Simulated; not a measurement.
# Run report: SrTiO3, single-point calculation

- system: SrTiO3 (Cmmm, 5 atoms in the cell)
- method: DFT, PBE, plane waves, PAW, no spin polarisation

The structure derives from a Materials Project entry. Figures and captions count atoms from 1; the log counts them from 0 in places.

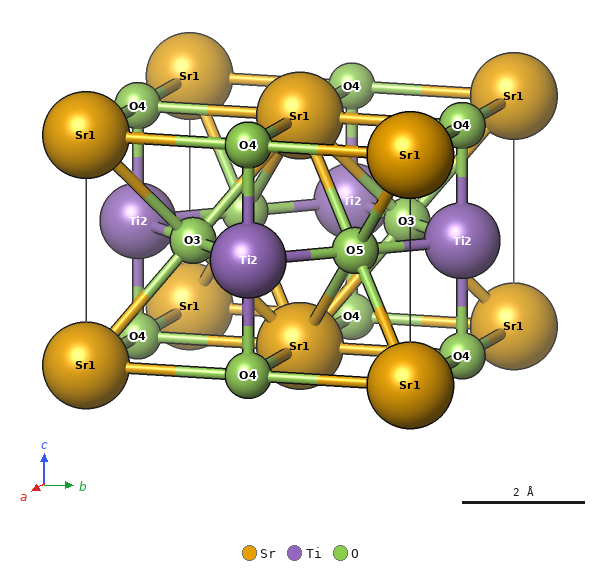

The structure as given in the input (ball-and-stick view of the cell 2 times as large as that of the calculation, set on its symmetry axes, seen slightly off an axis; atoms are numbered from 1 in the order of the input).

Summary

- outcome: converged
- space group (tolerance 0.01 Å): Cmmm (65)
- electrons treated: 40
- free energy: −7754.4643 eV
- Fermi energy: 9.997 eV
- gap on the k-point mesh: 1.98 eV
- pressure: 4.36 GPa
- largest force (length of the vector): under 0.001 eV/Å
- hardware: 8 threads of Arm Neoverse N1, 24 GiB of memory available, shared host
- wall time: 3.8 s (CPU time 28 s)
- peak memory: 0.64 GiB

Remarks

Settings chosen away from the usual ones: kpoints.mp_grid.shift set to [0.5, 0.5, 0.5]; basis.ecutwfc set to 700 eV (from 420); scf.occupations.width removed; scf.occupations.method set to tetrahedron (from gaussian). Warnings of the run: near-symmetries of the structure were not used.

Input
```yaml
crystal:
  lattice:
    - [3.8679403894, 0.0, 0.0]
    - [0.0, 5.4700937572, 1.62076e-05]
    - [0.0, -2.7350384558, 2.8150270923]
  atoms:
    - { symbol: Sr, position: [0.0, 0.0, 0.0] }
    - { symbol: Ti, position: [0.5, 0.5, 0.0] }
    - { symbol: O, position: [0.5, 0.5, 0.5] }
    - { symbol: O, position: [0.0, 0.5, 0.0] }
    - { symbol: O, position: [0.5, 0.0, 0.5] }
basis:
  ecutwfc: "700 eV"
kpoints:
  mp_grid: { grid: [7, 5, 9], shift: [0.5, 0.5, 0.5] }
hamiltonian:
  xc: pbe
scf:
  occupations: { method: tetrahedron }
output:
  forces: true
  eigenvalues: true
  stress: true
```

Launched with:
```bash
dft run input.yaml --threads 8 --pin off --max-ram 20480MiB --backend cpu --events-out ev --progress --plain --runs-dir out
```

Output
```
Warning: output.forces, output.stress, relax.cell or npt_langevin: where a Kohn–Sham band that disperses or a degenerate level is filled in part under the method tetrahedron, the forces or the stress that this run publishes need not agree with its energy (scf.occupations.method in the input reference, under Limitations); prefer a smearing scheme for the forces or the stress
Warning: 4 symmetry operations that the atoms keep within the bar at which the run's group was sought (crystal.symmetry.tolerance 1.0e-5, or twice it) were not taken beside the 4 unitary ones that the detection took (of a slab, those that keep its plane). If the more symmetric cell is meant, write the vectors of crystal.lattice to more decimals, or, with the positions in fractional coordinates, give it by lengths and angles (which lays the cell in the standard orientation, to which the deck's other Cartesian keys then refer), with the lengths that are meant to be equal typed equal, the angles likewise, and each angle that the symmetry fixes typed at its exact value (of a frozen-density pass: in the run whose state it reads). The detection then takes those 4 too, where the atoms keep them as a group. The lattice (crystal.lattice as typed, or as saved on a frozen-density pass laid at its state's geometry) misses each of them by more than the tolerance, the farthest off changing a squared length by the fraction 1.2e-5. The run does not impose them: its cell is that one, or, where this deck is also told that its lattice was moved onto its group, that cell laid onto the operations that were taken. If the cell is strained on purpose, what lies past the tolerance is rightly left out.
Engine: dft, aarch64-unknown-linux-gnu
Pseudopotentials: kind: paw
Pseudopotential: Sr, paw, valence charge 10, recommended cutoff 420 eV (normal), Sr.paw
Pseudopotential: Ti, paw, valence charge 12, recommended cutoff 420 eV (normal), Ti.paw
Pseudopotential: O, paw, valence charge 6, recommended cutoff 420 eV (normal), O.paw
Functional definition: PBE
  parameter kappa = 0.804
  parameter beta = 0.06672455060314922
  exchange = pbe_x(kappa = kappa, mu = beta*pi^2/3)
  correlation = pbe_c(beta = beta)
Crystal: 5 atoms, lattice volume = 59.561 Å³
Basis set: ecut = 700 eV, 2511 PW (Γ), exchange–correlation on 72×96×72 points (8 copies of the dense FFT grid, shifted against one another)
Bands: 25, of which v1, the nominal top of the filled ones, is band 20 counted from 1 (19 counted from 0)
Symmetry: 4 space group operations
k-points: 92 of 315
Non-local potential: Sr, projectors of the file, l = 0: 3, l = 1: 2, l = 2: 2
Non-local potential: Ti, projectors of the file, l = 0: 3, l = 1: 2, l = 2: 3, l = 3: 1
Non-local potential: O, projectors of the file, l = 0: 2, l = 1: 2, l = 2: 1
PAW form: soft (Blöchl's): semilocal exchange-correlation on the pseudo side does not see the compensation charge
PAW one-centre angular grid: Sr, 110 points (default); XC on 64 Gauss nodes
PAW one-centre angular grid: Ti, 590 points (default); XC on 64 Gauss nodes
PAW one-centre angular grid: O, 110 points (default); XC on 64 Gauss nodes
Initial density: superposition of atomic densities (neutral atoms: chi_scale 0, normalization atom), corrected by the library's trained network
Initial wavefunctions: pseudopotential atomic-orbital guess
Functional: x = pbe(κ = 0.804, μ = 0.2195149727645171), c = pbe(β = 0.06672455060314922)
SCF iter   1: F=—  HF=-7754.461635 eV  |F-HF|=—  |Δ(HF+E_count)|=         —  Δρ=2.14e-3  dr2=1.39e-3  ethr=1.77e-3  ⟨swp⟩=7.6  Hψ=12595  notcnv=0
preconditioner: auto → Resta (q_TF=auto, 2.553 Å⁻¹)  ε∞=5.6  [insulator: Δε(μ)=1.959 eV  Ē_g=12.248 eV  n_scr=18 (ndim 8)  ℏωp=26.4 eV  f_vac=0.000  ε∞_Penn≈5.6]
SCF iter   2: F=—  HF=-7754.464284 eV  |F-HF|=—  |Δ(HF+E_count)|=   2.65e-3  Δρ=1.04e-3  dr2=1.92e-4  ethr=3.47e-6  ⟨swp⟩=3.5  Hψ=6019  notcnv=0  defer=92
SCF iter   3: F=—  HF=-7754.464327 eV  |F-HF|=—  |Δ(HF+E_count)|=   4.23e-5  Δρ=5.27e-4  dr2=5.45e-5  ethr=4.81e-7  ⟨swp⟩=2.7  Hψ=4230  notcnv=0  defer=92
SCF iter   4: F=—  HF=-7754.464295 eV  |F-HF|=—  |Δ(HF+E_count)|=   3.22e-5  Δρ=1.58e-4  dr2=4.65e-6  ethr=1.36e-7  ⟨swp⟩=2.0  Hψ=3400  notcnv=0  defer=92
SCF iter   5: F=—  HF=-7754.464297 eV  |F-HF|=—  |Δ(HF+E_count)|=   2.59e-6  Δρ=2.31e-5  dr2=3.05e-7  ethr=1.16e-8  ⟨swp⟩=2.3  Hψ=3481  notcnv=0  defer=92
SCF iter   6: F=-7754.464297 eV  HF=-7754.464297 eV  |F-HF|=4.60e-8  |Δ(HF+E_count)|=   1.13e-7  Δρ=1.14e-5  dr2=7.07e-8  ethr=2.50e-10  ⟨swp⟩=6.4  Hψ=9959  notcnv=0
SCF 1 converged in 6 iterations: F = -7754.464297 eV  dr2 = 7.07e-8
  greatest PAW one-centre occupation: 0.999 electrons in one spin orbital (limit 2), on the Ti atom at site 1 (counted from 0), in its partial waves of l = 0
```

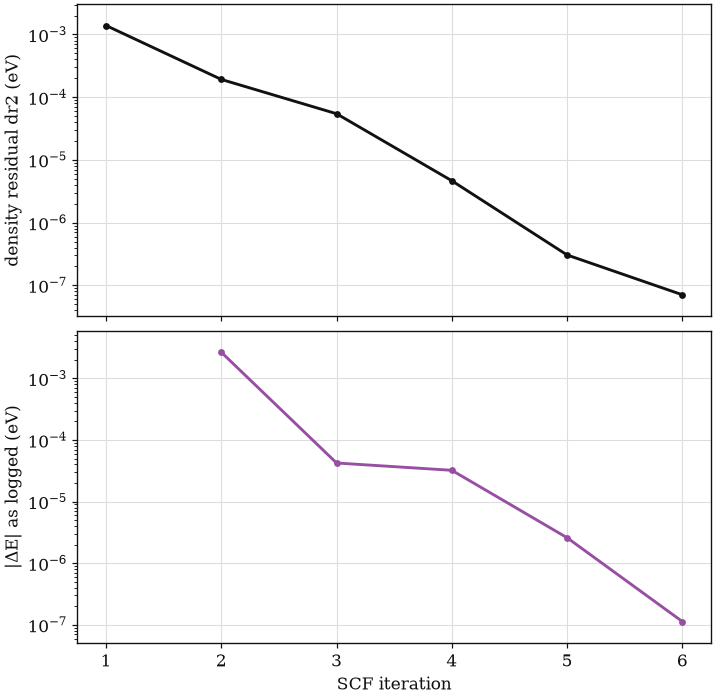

Convergence of the self-consistent field: density residual dr2 and size of the energy change against the SCF iteration. The residual falls at every step.

```
SCF converged after 6 iterations
Stability not checked: this state was not tested for a lower state beside it, because cold or Methfessel-Paxton smearing, or corrected tetrahedra, fill the levels in a way that the test cannot read (fill_not_monotonic; see scf.lower_state_search)
Free energy (F): -7754.464297 eV
Harris-Foulkes:  -7754.464297 eV  (|F-HF|=4.60e-8)
Internal energy: -7754.464297 eV  (E = F + TS)
E sigma→0 (E₀):  -7754.464297 eV
Fermi energy:    9.996851 eV
--- Per-component energies (eV) ---
  E_band       = -204.859625
  E_kinetic    = 1048.224015
  E_local      = -2384.723204  (includes V_loc(G=0)·N_el)
  E_nonlocal   = 348.354187
  E_hartree    = 835.076575
  E_xc         = -496.591754
  E_vxc        = -572.425662  (∫ρ·V_xc dr)
  E_paw        = -4213.848526  (= ΣΔE_a)
  E_vpaw       = -314.444853  (= ΣTr[D̂ρ^β])
  E_aug_tail   = 0.000738  (compensation charges beyond the density's cutoff)
  E_ewald      = -2890.956329
  E_smearing   = -0.000000  (= −TS)
  E_closure    = -0.000000  (closes the sum)
  Σ components = -7754.464297   (vs F -7754.464297, Δ=0.00e0)
--- Forces (eV/Å), atoms counted from 1 ---
  atom   1  Sr     0.00000000     0.00000000     0.00000000
  atom   2  Ti     0.00000000     0.00000000     0.00000000
  atom   3  O      0.00000000     0.00000000     0.00000000
  atom   4  O      0.00000000     0.00000000     0.00000000
  atom   5  O      0.00000000     0.00000000     0.00000000
  max |Σ_I F_I| component: 0.00e0 eV/Å
--- Stress (GPa, compression-positive) ---
        6.706308       0.000000       0.000000
        0.000000       6.465756      -0.000083
        0.000000      -0.000083      -0.106393
  P = ⅓ Tr σ = 4.3552 GPa (43.552 kbar)
--- Band table (eV; the first three rows and the last of 92) ---
  k-point 0: bands = ["-46.4023", "-22.7546", "-22.6793", "-22.6675", "-22.6287", "-7.4281", "-6.4647", "-6.4069", "-4.7095", "-4.6733", "-4.5608", "6.7856", "7.1348", "7.1661", "8.2368", "8.3562", "8.8552", "8.9495", "9.3633", "9.4439", "12.0982", "12.3993", "12.4464", "14.5577", "15.0694"]
  k-point 1: bands = ["-46.4017", "-22.7734", "-22.6880", "-22.6767", "-22.6140", "-7.3977", "-6.4260", "-6.3916", "-4.6842", "-4.5811", "-4.3947", "6.2610", "6.8369", "7.1362", "7.3014", "7.8120", "8.3960", "8.7971", "9.0649", "9.1976", "12.5516", "13.0392", "13.1415", "15.0269", "16.0804"]
  k-point 2: bands = ["-46.4009", "-22.7702", "-22.7059", "-22.6759", "-22.6267", "-7.2526", "-6.4476", "-6.3659", "-4.6652", "-4.4412", "-4.3138", "5.8059", "6.1726", "6.4900", "7.0918", "7.4146", "8.1810", "8.5322", "8.7109", "9.4908", "13.1424", "13.5534", "13.7565", "15.3933", "17.2252"]
  k-point 91: bands = ["-46.4000", "-22.7527", "-22.7248", "-22.6786", "-22.6524", "-6.7371", "-6.5631", "-6.5611", "-4.6216", "-4.3328", "-4.3113", "5.3319", "5.4423", "5.8004", "7.0621", "7.1669", "8.2723", "8.4607", "8.4659", "9.9154", "13.7513", "13.8922", "14.2917", "15.2601", "17.9319"]
```

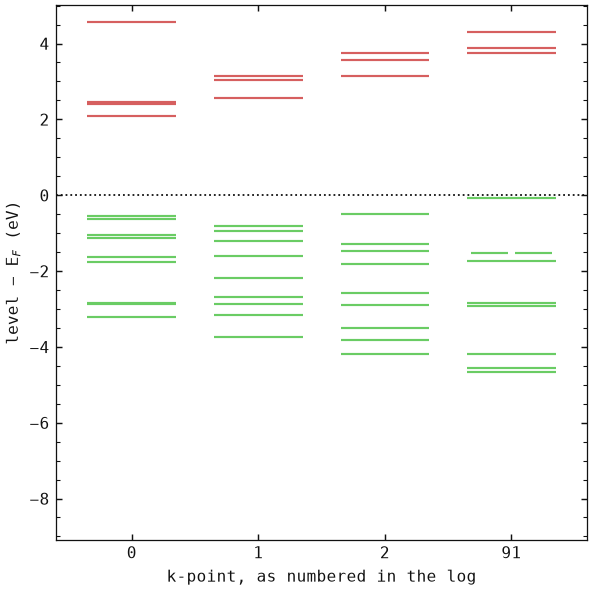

Kohn–Sham levels near the Fermi level (dotted) at the few k-points that the log prints; levels within 0.02 eV of each other stand side by side. Among these points the highest filled and lowest empty levels are 2.18 eV apart; the gap on the full mesh, 1.98 eV, has an edge at a point that isn't printed.
